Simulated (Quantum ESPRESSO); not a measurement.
# KBr: band edges, effective masses and transport

Aim: where do the bands of KBr have their extrema, how heavy are electrons and holes, and what Seebeck coefficient follows?

Method: DFT LDA, scalar-relativistic, plane waves, PseudoDojo norm-conserving pseudopotentials, in Quantum ESPRESSO 7.5.

**1. The starting structure**

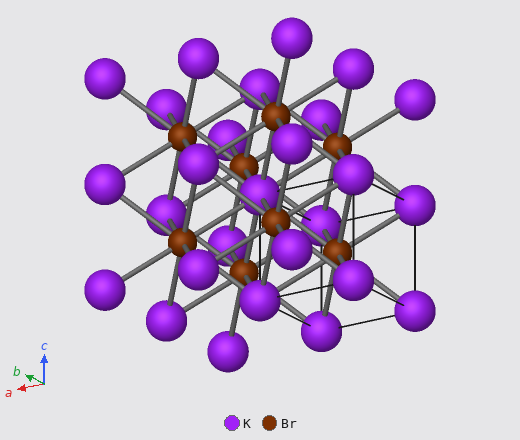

The starting structure, seen from a free direction (potassium purple, bromine brown). 2×2×2 cells are drawn. Some periodic images of atoms are drawn too.

Structure file:

```cif
data_structure
_symmetry_space_group_name_H-M 'Pm-3m'
_symmetry_Int_Tables_number 221
_cell_length_a 4.0435
_cell_length_b 4.0435
_cell_length_c 4.0435
_cell_angle_alpha 90.000
_cell_angle_beta 90.000
_cell_angle_gamma 90.000
_cell_volume 66.11
loop_
_atom_site_label
_atom_site_type_symbol
_atom_site_symmetry_multiplicity
_atom_site_Wyckoff_symbol
_atom_site_fract_x
_atom_site_fract_y
_atom_site_fract_z
_atom_site_occupancy
K1 K 1 a 0.00000 0.00000 0.00000 1
Br1 Br 1 b 0.50000 0.50000 0.50000 1
```

**2. A first look on a coarse mesh**

A coarse mesh with broad smearing shows cheaply whether there is a gap and how far the cell is from rest. The later settings follow from it.

Input file probe.in:

```
&CONTROL
  calculation = 'scf'
  prefix      = 'x'
  outdir      = './tmp'
  pseudo_dir  = './pseudo'
  tprnfor     = .true.
  tstress     = .true.
  verbosity   = 'high'
/
&SYSTEM
  ibrav       = 0
  nat         = 2
  ntyp        = 2
  ecutwfc     = 72.0
  occupations = 'smearing'
  smearing    = 'gaussian'
  degauss     = 0.01
/
&ELECTRONS
  conv_thr         = 1.0d-07
  mixing_beta      = 0.7
  electron_maxstep = 100
/
ATOMIC_SPECIES
 K      39.0983  K.upf
 Br     79.9040  Br.upf
CELL_PARAMETERS angstrom
     4.043499000    0.000000000    0.000000000
     0.000000000    4.043499000    0.000000000
     0.000000000    0.000000000    4.043499000
ATOMIC_POSITIONS crystal
 K      0.000000000   0.000000000   0.000000000
 Br     0.500000000   0.500000000   0.500000000
K_POINTS automatic
 4 4 4 0 0 0
```

Command:

```bash
OMP_NUM_THREADS=1 mpirun -n 4 pw.x -nk 4 -in probe.in > probe.out
```

What it wrote:

```text
Program PWSCF v.7.5

     This program is part of the open-source Quantum ESPRESSO suite
     for quantum simulation of materials; please cite
         "P. Giannozzi et al., J. Phys.:Condens. Matter 21 395502 (2009);
         "P. Giannozzi et al., J. Phys.:Condens. Matter 29 465901 (2017);
         "P. Giannozzi et al., J. Chem. Phys. 152 154105 (2020);
     in publications or presentations arising from this work. More details at

     Message from routine setup:
     using ibrav=0 with symmetry is DISCOURAGED, use correct ibrav instead

     G-vector sticks info
     --------------------
     sticks:   dense  smooth     PW     G-vecs:    dense   smooth      PW
     Sum        1353    1353    401                36785    36785    5887

     Using Slab Decomposition

     bravais-lattice index     =            0
     lattice parameter (alat)  =       7.6411  a.u.
     unit-cell volume          =     446.1374 (a.u.)^3
     number of atoms/cell      =            2
     number of atomic types    =            2
     number of electrons       =        16.00
     number of Kohn-Sham states=           12
     kinetic-energy cutoff     =      72.0000  Ry
     charge density cutoff     =     288.0000  Ry
     scf convergence threshold =      1.0E-07
     mixing beta               =       0.7000
     number of iterations used =            8  plain     mixing
     Exchange-correlation= SLA  PW   NOGX NOGC
                           (   1   4   0   0   0   0   0)

     celldm(1)=   7.641106  celldm(2)=   0.000000  celldm(3)=   0.000000
     celldm(4)=   0.000000  celldm(5)=   0.000000  celldm(6)=   0.000000

     crystal axes: (cart. coord. in units of alat)
               a(1) = (   1.000000   0.000000   0.000000 )
               a(2) = (   0.000000   1.000000   0.000000 )
               a(3) = (   0.000000   0.000000   1.000000 )

     reciprocal axes: (cart. coord. in units 2 pi/alat)
               b(1) = (  1.000000  0.000000  0.000000 )
               b(2) = (  0.000000  1.000000  0.000000 )
               b(3) = (  0.000000  0.000000  1.000000 )

     PseudoPot. # 1 for K  read from file:
     ./pseudo/K.upf
     Pseudo is Norm-conserving + core correction, Zval =  9.0
     Using radial grid of 2170 points,  6 beta functions with:
                l(1) =   0
                l(2) =   0
                l(3) =   1
                l(4) =   1
                l(5) =   2
                l(6) =   2

     PseudoPot. # 2 for Br read from file:
     ./pseudo/Br.upf
     Pseudo is Norm-conserving + core correction, Zval =  7.0
     Using radial grid of 1084 points,  6 beta functions with:
                l(1) =   0
                l(2) =   0
                l(3) =   1
                l(4) =   1
                l(5) =   2
                l(6) =   2

     atomic species   valence    mass     pseudopotential
     K                 9.00    39.09830     K ( 1.00)
     Br                7.00    79.90400     Br( 1.00)

     48 Sym. Ops., with inversion, found

                                    s                        frac. trans.

      isym =  1     identity

 cryst.   s( 1) = (     1          0          0      )
                  (     0          1          0      )
                  (     0          0          1      )

 cart.    s( 1) = (  1.0000000  0.0000000  0.0000000 )
                  (  0.0000000  1.0000000  0.0000000 )
                  (  0.0000000  0.0000000  1.0000000 )

      isym =  2     180 deg rotation - cart. axis [0,0,1]

 cryst.   s( 2) = (    -1          0          0      )
                  (     0         -1          0      )
                  (     0          0          1      )

 cart.    s( 2) = ( -1.0000000  0.0000000  0.0000000 )
                  (  0.0000000 -1.0000000  0.0000000 )
                  (  0.0000000  0.0000000  1.0000000 )

      isym =  3     180 deg rotation - cart. axis [0,1,0]

 cryst.   s( 3) = (    -1          0          0      )
                  (     0          1          0      )
                  (     0          0         -1      )

 cart.    s( 3) = ( -1.0000000  0.0000000  0.0000000 )
                  (  0.0000000  1.0000000  0.0000000 )
                  (  0.0000000  0.0000000 -1.0000000 )

      isym =  4     180 deg rotation - cart. axis [1,0,0]

 cryst.   s( 4) = (     1          0          0      )
                  (     0         -1          0      )
                  (     0          0         -1      )

 cart.    s( 4) = (  1.0000000  0.0000000  0.0000000 )
                  (  0.0000000 -1.0000000  0.0000000 )
                  (  0.0000000  0.0000000 -1.0000000 )

      isym =  5     180 deg rotation - cart. axis [1,1,0]

 cryst.   s( 5) = (     0          1          0      )
[...]
cart.    s( 5) = (  0.0000000  1.0000000  0.0000000 )
[...]
isym =  6     180 deg rotation - cart. axis [1,-1,0]

 cryst.   s( 6) = (     0         -1          0      )
[...]
cart.    s( 6) = (  0.0000000 -1.0000000  0.0000000 )
[...]
isym =  7      90 deg rotation - cart. axis [0,0,-1]

 cryst.   s( 7) = (     0         -1          0      )
[...]
cart.    s( 7) = (  0.0000000  1.0000000  0.0000000 )
[...]
isym =  8      90 deg rotation - cart. axis [0,0,1]

 cryst.   s( 8) = (     0          1          0      )
[...]
cart.    s( 8) = (  0.0000000 -1.0000000  0.0000000 )
[...]
isym =  9     180 deg rotation - cart. axis [1,0,1]

 cryst.   s( 9) = (     0          0          1      )
[...]
cart.    s( 9) = (  0.0000000  0.0000000  1.0000000 )
[...]
isym = 10     180 deg rotation - cart. axis [-1,0,1]

 cryst.   s(10) = (     0          0         -1      )
[...]
cart.    s(10) = (  0.0000000  0.0000000 -1.0000000 )
[...]
isym = 11      90 deg rotation - cart. axis [0,1,0]

 cryst.   s(11) = (     0          0         -1      )
[...]
cart.    s(11) = (  0.0000000  0.0000000  1.0000000 )
[...]
isym = 12      90 deg rotation - cart. axis [0,-1,0]

 cryst.   s(12) = (     0          0          1      )
[...]
cart.    s(12) = (  0.0000000  0.0000000 -1.0000000 )
[...]
isym = 13     180 deg rotation - cart. axis [0,1,1]

 cryst.   s(13) = (    -1          0          0      )
[...]
cart.    s(13) = ( -1.0000000  0.0000000  0.0000000 )
[...]
------------------
     ethr =  2.08E-09,  avg # of iterations =  2.7

     End of self-consistent calculation

          k = 0.0000 0.0000 0.0000 (  4625 PWs)   bands (ev):

   -26.2644 -10.7861  -9.8799  -9.8799  -9.8799   1.7977   1.7977   1.7977
     5.5344   7.6535   7.6535  11.5384

     occupation numbers
     1.0000   1.0000   1.0000   1.0000   1.0000   1.0000   1.0000   1.0000
     0.0000   0.0000   0.0000   0.0000

          k = 0.0000 0.0000 0.2500 (  4609 PWs)   bands (ev):

   -26.2589 -10.8520  -9.8695  -9.8695  -9.8075   0.7704   1.8104   1.8104
     6.7567   8.1183   8.7572  11.4030

     occupation numbers
     1.0000   1.0000   1.0000   1.0000   1.0000   1.0000   1.0000   1.0000
     0.0000   0.0000   0.0000   0.0000

          k = 0.0000 0.0000-0.5000 (  4636 PWs)   bands (ev):

   -26.2534 -10.9177  -9.8591  -9.8591  -9.7305   0.0452   1.8223   1.8223
     8.2045   8.9632   9.4137  10.7810

     occupation numbers
     1.0000   1.0000   1.0000   1.0000   1.0000   1.0000   1.0000   1.0000
     0.0000   0.0000   0.0000   0.0000

          k = 0.0000 0.2500 0.2500 (  4587 PWs)   bands (ev):

   -26.2536 -10.8021  -9.9563  -9.8604  -9.7867   0.8110   1.1280   1.8742
     7.4973   8.3879   9.4569  10.9576

     occupation numbers
     1.0000   1.0000   1.0000   1.0000   1.0000   1.0000   1.0000   1.0000
     0.0000   0.0000   0.0000   0.0000

          k = 0.0000 0.2500-0.5000 (  4612 PWs)   bands (ev):

   -26.2483 -10.7650  -9.9469  -9.8512  -9.8466   0.3283   1.1681   1.9397
     7.9352   8.4405  10.0567  10.5996

     occupation numbers
     1.0000   1.0000   1.0000   1.0000   1.0000   1.0000   1.0000   1.0000
     0.0000   0.0000   0.0000   0.0000

          k = 0.0000-0.5000-0.5000 (  4540 PWs)   bands (ev):

   -26.2431 -10.5429 -10.0322 -10.0322  -9.8433   0.6453   0.6453   2.0661
     6.9721   8.2999   9.9163  11.9597

     occupation numbers
     1.0000   1.0000   1.0000   1.0000   1.0000   1.0000   1.0000   1.0000
     0.0000   0.0000   0.0000   0.0000

          k = 0.2500 0.2500 0.2500 (  4602 PWs)   bands (ev):

   -26.2484 -10.7221  -9.9425  -9.9425  -9.8085   0.9742   1.1387   1.1387
     8.3760   9.1966   9.1966   9.8627

     occupation numbers
     1.0000   1.0000   1.0000   1.0000   1.0000   1.0000   1.0000   1.0000
     0.0000   0.0000   0.0000   0.0000

          k = 0.2500 0.2500-0.5000 (  4610 PWs)   bands (ev):

   -26.2433 -10.6434  -9.9394  -9.9286  -9.9113   0.4750   1.1484   1.2603
     8.3514   8.9358   9.4083  10.2312

     occupation numbers
     1.0000   1.0000   1.0000   1.0000   1.0000   1.0000   1.0000   1.0000
     0.0000   0.0000   0.0000   0.0000

          k = 0.2500-0.5000-0.5000 (  4588 PWs)   bands (ev):

   -26.2382 -10.4822 -10.0148 -10.0148  -9.9211   0.6253   0.6253   1.2405
     7.8413   9.4887   9.4887   9.8322

     occupation numbers
     1.0000   1.0000   1.0000   1.0000   1.0000   1.0000   1.0000   1.0000
     0.0000   0.0000   0.0000   0.0000

          k =-0.5000-0.5000-0.5000 (  4632 PWs)   bands (ev):

   -26.2333 -10.4195  -9.9972  -9.9972  -9.9972   0.6036   0.6036   0.6036
     9.1691   9.1691   9.1691  11.2293

     occupation numbers
     1.0000   1.0000   1.0000   1.0000   1.0000   1.0000   1.0000   1.0000
     0.0000   0.0000   0.0000   0.0000

     the Fermi energy is     3.0840 ev

!    total energy              =     -91.65473732 Ry
     estimated scf accuracy    <       0.00000008 Ry
     smearing contrib. (-TS)   =      -0.00000000 Ry
     internal energy E=F+TS    =     -91.65473732 Ry

     The total energy is F=E-TS. E is the sum of the following terms:
     one-electron contribution =     -24.52935318 Ry
     hartree contribution      =      17.18061756 Ry
     xc contribution           =     -22.81063398 Ry
     ewald contribution        =     -61.49536773 Ry

     convergence has been achieved in   6 iterations

     Forces acting on atoms (cartesian axes, Ry/au):

     atom    1 type  1   force =     0.00000000    0.00000000    0.00000000
     atom    2 type  2   force =     0.00000000    0.00000000    0.00000000
     The non-local contrib.  to forces
     atom    1 type  1   force =     0.00000000    0.00000000    0.00000000
     atom    2 type  2   force =     0.00000000    0.00000000    0.00000000
     The ionic contribution  to forces
     atom    1 type  1   force =    -0.00000000   -0.00000000   -0.00000000
     atom    2 type  2   force =     0.00000000    0.00000000    0.00000000
     The local contribution  to forces
     atom    1 type  1   force =    -0.00000000    0.00000000    0.00000000
     atom    2 type  2   force =     0.00000000    0.00000000    0.00000000
     The core correction contribution to forces
     atom    1 type  1   force =    -0.00000000   -0.00000000   -0.00000000
     atom    2 type  2   force =     0.00000000    0.00000000   -0.00000000
     The Hubbard contrib.    to forces
     atom    1 type  1   force =     0.00000000    0.00000000    0.00000000
     atom    2 type  2   force =     0.00000000    0.00000000    0.00000000
     The SCF correction term to forces
     atom    1 type  1   force =     0.00000000   -0.00000000    0.00000000
     atom    2 type  2   force =    -0.00000000   -0.00000000   -0.00000000

     Total force =     0.000000     Total SCF correction =     0.000000

     Computing stress (Cartesian axis) and pressure

          total   stress  (Ry/bohr**3)                   (kbar)     P=      -26.20
  -0.00017811   0.00000000   0.00000000          -26.20        0.00        0.00
   0.00000000  -0.00017811   0.00000000            0.00      -26.20        0.00
   0.00000000   0.00000000  -0.00017811            0.00        0.00      -26.20

     kinetic stress (kbar)   6432.48      0.00      0.00
                                0.00   6432.48      0.00
                                0.00      0.00   6432.48

     local   stress (kbar)  -5530.92     -0.00     -0.00
                               -0.00  -5530.92      0.00
                               -0.00      0.00  -5530.92

     nonloc. stress (kbar)   5841.39      0.00      0.00
                                0.00   5841.39      0.00
                                0.00      0.00   5841.39

     hartree stress (kbar)   1888.32     -0.00      0.00
                               -0.00   1888.32     -0.00
                                0.00     -0.00   1888.32

     exc-cor stress (kbar)   1212.99      0.00      0.00
                                0.00   1212.99      0.00
                                0.00      0.00   1212.99

     corecor stress (kbar)  -3111.50     -0.00      0.00
                               -0.00  -3111.50      0.00
                                0.00      0.00  -3111.50

     ewald   stress (kbar)  -6758.96     -0.00     -0.00
                               -0.00  -6758.96     -0.00
                               -0.00     -0.00  -6758.96

     hubbard stress (kbar)      0.00      0.00      0.00
                                0.00      0.00      0.00
                                0.00      0.00      0.00

     DFT-D   stress (kbar)      0.00      0.00      0.00
[...]
XDM     stress (kbar)      0.00      0.00      0.00
[...]
dft-nl  stress (kbar)      0.00      0.00      0.00
                                0.00      0.00      0.00
                                0.00      0.00      0.00

     TS-vdW  stress (kbar)      0.00      0.00      0.00
                                0.00      0.00      0.00
                                0.00      0.00      0.00

     MDB     stress (kbar)      0.00      0.00      0.00
                                0.00      0.00      0.00
                                0.00      0.00      0.00

     3D-RISM stress (kbar)      0.00      0.00      0.00
                                0.00      0.00      0.00
                                0.00      0.00      0.00

     Writing all to output data dir ./tmp/x.save/ :
     XML data file, charge density, pseudopotentials, collected wavefunctions

   JOB DONE.
```

Wall time 3.3 s (4 MPI ranks of Arm Neoverse V1, shared host); peak memory 0.08 GiB; 13 s of CPU time.

A gap read on the k-mesh alone can miss the band edges.

Numbers from this step:

```
free energy                  : -1247.0262 eV
energy per atom              : -623.5131 eV
volume per atom              : 33.06 Å³
pressure                     : -2.62 GPa
gap on the ground-state mesh : 3.468 eV
```

The cell starts stretched (-2.6 GPa), and the mesh shows a gap of 3.47 eV.

(Part 1 of 5 ends here.)

[Launcher and loader lines and one remark on files are left out of these logs.]

[Logs are printed without paths, hosts, clocks, repeated set-up lines and the standing remarks that a program may print on its own settings, such as how far it seeks lower states.]

[Hosts, paths, dates, database ids (printed as entryN), source tags and the programs' standing remarks are cut or masked in the printed files.]
